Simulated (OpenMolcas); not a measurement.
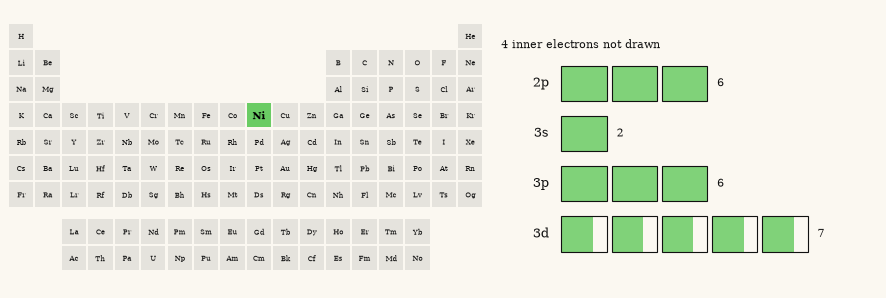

Left, the place of nickel in the periodic table; right, the outer shells of the leading configuration of the lowest level: a box for each of the 2l + 1 orbitals, shaded by the share of the shell that is filled, with the electron count at the right.

**Ni³⁺: multiconfigurational calculation (part 1 of 2)**

System: Ni³⁺, among 6 point charges of −2 e at 1.7 Å, trigonal prism (D3h), axial distortion 1.16, whose field is part of the energies.
Method: state-averaged CASSCF, active space 7 electrons in the shell 3d, basis ANO-RCC-VDZP, DKH2 scalar Hamiltonian, spin-orbit coupling by RASSI with atomic mean-field integrals (OpenMolcas).

## The input
```
&GATEWAY
Coord
1

Ni 0.0 0.0 0.0
Basis=ANO-RCC-VDZP
Group=NoSym
NoMove
AngMom=0.0 0.0 0.0
AMFI
XField
6 Angstrom 0
1.425029 0.000000 0.926981 -2.000000
-0.712514 1.234111 0.926981 -2.000000
-0.712514 -1.234111 0.926981 -2.000000
1.425029 0.000000 -0.926981 -2.000000
-0.712514 1.234111 -0.926981 -2.000000
-0.712514 -1.234111 -0.926981 -2.000000
&SEWARD
&RASSCF
FileOrb=start.orb
Symmetry=1
Spin=4
nActEl=7 0 0
Inactive=9
Ras2=5
CIRoot=10 10 1
SDav=10
CIMx=300
Iter=120 100
PrWF=0.3
OrbListing=Nothing
MaxOrb=0
>>> COPY $Project.JobIph JOB001
&RASSCF
FileOrb=start.orb
Symmetry=1
Spin=2
nActEl=7 0 0
Inactive=9
Ras2=5
CIRoot=40 40 1
SDav=40
CIMx=300
Iter=120 100
PrWF=0.3
OrbListing=Nothing
MaxOrb=0
>>> COPY $Project.JobIph JOB002
&RASSI
NrOfJobIphs=2 10 40
1 2 3 4 5 6 7 8 9 10
1 2 3 4 5 6 7 8 9 10 11 12 13 14 15 16 17 18 19 20 21 22 23 24 25 26 27
28 29 30 31 32 33 34 35 36 37 38 39 40
IphNames
JOB001
JOB002
EJob
SpinOrbit
DIPRint=1.0
SOCoupling=1000.0
Subsets=2
Property=9
'ANGMOM' 1 'ANGMOM' 2 'ANGMOM' 3 'MLTPL  1' 1 'MLTPL  1' 2 'MLTPL  1' 3
'AMFI' 1 'AMFI' 2 'AMFI' 3
SOProperty=3
'ANGMOM' 1 'ANGMOM' 2 'ANGMOM' 3
```

The file start.orb holds starting orbitals from an earlier step. A driver script formed the levels outside the program, from RASSI's spin-orbit matrix and the active-space energies, averaged over the components of each term or state.

Launched with:
```bash
OMP_NUM_THREADS=1 MOLCAS_MEM=1689 MOLCAS_PROJECT=a pymolcas a.inp > a.log  # once for each step of the input, in one work folder
```

## Log (extracts)
```
--- SEWARD ---
Basis set label: NI.ANO-RCC...5S4P2D1F.

      Electronic valence basis set:
      ------------------
      Associated Effective Charge  28.000000 au
      Associated Actual Charge     28.000000 au
      Nuclear Model: Point charge

      Shell  nPrim  nBasis  Cartesian Spherical Contaminant
         s      21       5        X
         p      15       4        X
         d      10       2                 X
         f       6       1                 X
                  Relativistic Douglas-Kroll-Hess integrals:
                    - DKH order of Hamiltonian: 2
                    - DKH order of Properties : 0
                  Atomic mean-field integrals
--- RASSCF ---
Wave function specifications:
      -----------------------------

      Number of closed shell electrons          18
      Number of electrons in active shells       7
      Max number of holes in RAS1 space          0
      Max nr of electrons in RAS3 space          0
      Number of inactive orbitals                9
      Number of active orbitals                  5
      Number of secondary orbitals              20
      Spin quantum number                      1.5
      State symmetry                             1
Orbital specifications:
      -----------------------

      Symmetry species                           1
                                                 a
      Frozen orbitals                            0
      Inactive orbitals                          9
      Active orbitals                            5
      RAS1 orbitals                              0
      RAS2 orbitals                              5
      RAS3 orbitals                              0
      Secondary orbitals                        20
      Deleted orbitals                           0
      Number of basis functions                 34
      Number of CSFs                            10
      Number of root(s) required                10
      Iter CI   SX   CI       RASSCF       Energy    max ROT     max BLB   max BLB  Level Ln srch  Step   QN
          iter iter root      energy       change     param      element    value   shift minimum  type update
 Nr of preliminary CI iterations:   1
      Total energies have been shifted. Add                -1000.00 au
        1   1    8    0  -527.76606477    0.00E+00  -1.50E-01*  11  24 1  6.22E-01*  0.22   0.00    SX    NO
        2   1    9    0  -528.08511513   -3.19E-01* -5.45E-02    9  22 1  3.89E-01*  0.72   0.00    SX    NO
        3   1    9    0  -528.14077312   -5.57E-02* -2.60E-02    8  21 1 -1.14E-01*  0.49   0.00    SX    NO
        4   1    8    0  -528.14874525   -7.97E-03* -1.26E-02    9  22 1  6.65E-02*  0.59   0.00    SX    NO
        5   1    8    0  -528.15088792   -2.14E-03*  4.01E-03    8  21 1 -3.15E-02*  0.54   0.69    QN   YES
        6   1    7    0  -528.15152630   -6.38E-04*  5.00E-03   14  17 1  2.84E-03*  0.55   1.06    QN   YES
        7   1    7    0  -528.15156944   -4.31E-05*  4.08E-02   12  16 1  3.01E-03*  0.55   2.50    QN   YES
        8   1    8    0  -528.15184622   -2.77E-04*  3.84E-01*  14  17 1 -7.69E-03*  0.55   2.50    QN   YES
        9   1    8    0  -528.14280985    9.04E-03*  1.23E-01*  14  17 1 -1.14E-01*  0.35   0.39    LS   YES
       10   1    8    0  -528.15088603   -8.08E-03*  3.56E-02   14  17 1 -7.45E-02*  0.43   2.19    SX   YES
        ...
       19   1    6    0  -528.17339480   -2.04E-08*  7.94E-05    9  22 1  2.84E-04*  0.27   0.54    LS   YES
       20   1    5    0  -528.17339486   -6.05E-08* -2.50E-04   12  16 1  3.42E-05   0.27   1.00    QN   YES
       21   1    4    0  -528.17339487   -1.03E-08* -1.90E-05   12  25 1  8.62E-06   0.27   1.06    QN   YES
       22   1    3    0  -528.17339487   -1.08E-10  -9.92E-07   12  25 1  2.13E-06   0.27   1.15    QN   YES
      Convergence after 22 iterations
       23   1    3    0  -528.17339487   -4.55E-12  -9.92E-07   14  16 1  1.52E-07   0.27   1.15    QN   YES
      Natural orbitals and occupation numbers for root  1
      sym 1:   1.000000   1.863257   1.863257   1.136743   1.136743
      Natural orbitals and occupation numbers for root  2
      sym 1:   1.136743   1.000000   1.136743   1.863257   1.863257
      Natural orbitals and occupation numbers for root  3
      sym 1:   2.000000   1.000000   2.000000   1.000000   1.000000
::    RASSCF root number  1 Total energy:  -1528.20922666
::    RASSCF root number  2 Total energy:  -1528.20922660
::    RASSCF root number  3 Total energy:  -1528.20285312
::    RASSCF root number  4 Total energy:  -1528.20285312
::    RASSCF root number  5 Total energy:  -1528.19903859
::    RASSCF root number  6 Total energy:  -1528.18928167
::    RASSCF root number  7 Total energy:  -1528.18927626
::    RASSCF root number  8 Total energy:  -1528.12636094
::    RASSCF root number  9 Total energy:  -1528.12635992
::    RASSCF root number 10 Total energy:  -1528.07947186
--- RASSCF ---
Wave function specifications:
      -----------------------------

      Number of closed shell electrons          18
      Number of electrons in active shells       7
      Max number of holes in RAS1 space          0
      Max nr of electrons in RAS3 space          0
      Number of inactive orbitals                9
      Number of active orbitals                  5
      Number of secondary orbitals              20
      Spin quantum number                      0.5
      State symmetry                             1
Orbital specifications:
      -----------------------

      Symmetry species                           1
                                                 a
      Frozen orbitals                            0
      Inactive orbitals                          9
      Active orbitals                            5
      RAS1 orbitals                              0
      RAS2 orbitals                              5
      RAS3 orbitals                              0
      Secondary orbitals                        20
      Deleted orbitals                           0
      Number of basis functions                 34
      Number of CSFs                            40
      Number of root(s) required                40
      Iter CI   SX   CI       RASSCF       Energy    max ROT     max BLB   max BLB  Level Ln srch  Step   QN
          iter iter root      energy       change     param      element    value   shift minimum  type update
 Nr of preliminary CI iterations:   1
      Total energies have been shifted. Add                -1000.00 au
        1   1    8    0  -528.03474263    0.00E+00   9.35E-03   13  26 1 -2.18E-02*  0.24   0.00    SX    NO
        2   1    8    0  -528.03587387   -1.13E-03*  1.23E-02   12  16 1 -6.65E-03*  0.25   0.00    SX    NO
        3   1    8    0  -528.03633930   -4.65E-04* -3.79E-03   13  26 1 -1.06E-02*  0.27   0.00    SX    NO
        4   1    8    0  -528.03656900   -2.30E-04*  7.46E-03   12  16 1 -4.13E-03*  0.27   0.00    SX    NO
        5   1    8    0  -528.03668882   -1.20E-04* -5.23E-03    7  22 1  8.12E-03*  0.29   0.93    QN   YES
        6   1    7    0  -528.03680294   -1.14E-04* -5.27E-03    7  22 1  3.71E-03*  0.29   2.03    LS   YES
        7   1    7    0  -528.03684244   -3.95E-05*  8.95E-04    7  22 1 -7.90E-04*  0.30   1.02    QN   YES
        8   1    6    0  -528.03684356   -1.12E-06*  7.05E-05   13  26 1  5.45E-05   0.30   1.08    QN   YES
        9   1    5    0  -528.03684358   -1.56E-08*  1.55E-05   12  15 1  1.77E-05   0.30   1.23    QN   YES
       10   1    4    0  -528.03684358   -1.42E-09  -4.13E-06   12  15 1  3.49E-06   0.30   1.16    QN   YES
      Convergence after 10 iterations
       11   1    4    0  -528.03684358   -6.57E-11  -4.13E-06   12  25 1  6.56E-07   0.30   1.16    QN   YES
      Natural orbitals and occupation numbers for root  1
      sym 1:   1.500013   1.326434   1.326450   1.499987   1.347115
      Natural orbitals and occupation numbers for root  2
      sym 1:   1.500013   1.326961   1.326945   1.499987   1.346094
      Natural orbitals and occupation numbers for root  3
      sym 1:   1.499994   0.999539   1.000470   1.500003   1.999994
::    RASSCF root number  1 Total energy:  -1528.12483989
::    RASSCF root number  2 Total energy:  -1528.12468520
::    RASSCF root number  3 Total energy:  -1528.11194099
::    RASSCF root number  4 Total energy:  -1528.11194099
::    RASSCF root number  5 Total energy:  -1528.10612287
::    RASSCF root number  6 Total energy:  -1528.10612285
::    RASSCF root number  7 Total energy:  -1528.10537402
::    RASSCF root number  8 Total energy:  -1528.10537399
::    RASSCF root number  9 Total energy:  -1528.10144682
::    RASSCF root number 10 Total energy:  -1528.10144673
::    RASSCF root number 11 Total energy:  -1528.09779320
::    RASSCF root number 12 Total energy:  -1528.09737615
::    RASSCF root number 13 Total energy:  -1528.09387935
::    RASSCF root number 14 Total energy:  -1528.09387904
::    RASSCF root number 15 Total energy:  -1528.08169497
::    RASSCF root number 16 Total energy:  -1528.08169497
::    RASSCF root number 17 Total energy:  -1528.07780750
::    RASSCF root number 18 Total energy:  -1528.07773144
::    RASSCF root number 19 Total energy:  -1528.07123459
::    RASSCF root number 20 Total energy:  -1528.07123264
::    RASSCF root number 21 Total energy:  -1528.06894352
::    RASSCF root number 22 Total energy:  -1528.06635986
::    RASSCF root number 23 Total energy:  -1528.06635986
::    RASSCF root number 24 Total energy:  -1528.06299655
::    RASSCF root number 25 Total energy:  -1528.05814399
::    RASSCF root number 26 Total energy:  -1528.05814307
::    RASSCF root number 27 Total energy:  -1528.00377707
::    RASSCF root number 28 Total energy:  -1528.00377707
::    RASSCF root number 29 Total energy:  -1528.00057788
::    RASSCF root number 30 Total energy:  -1528.00038704
```

(Continued in part 2.) Outcome of the run: converged.

Timing: the OpenMolcas run behind this took 12 s (wall time) on one thread of Arm Neoverse V1. The host was shared, so the time is rough.
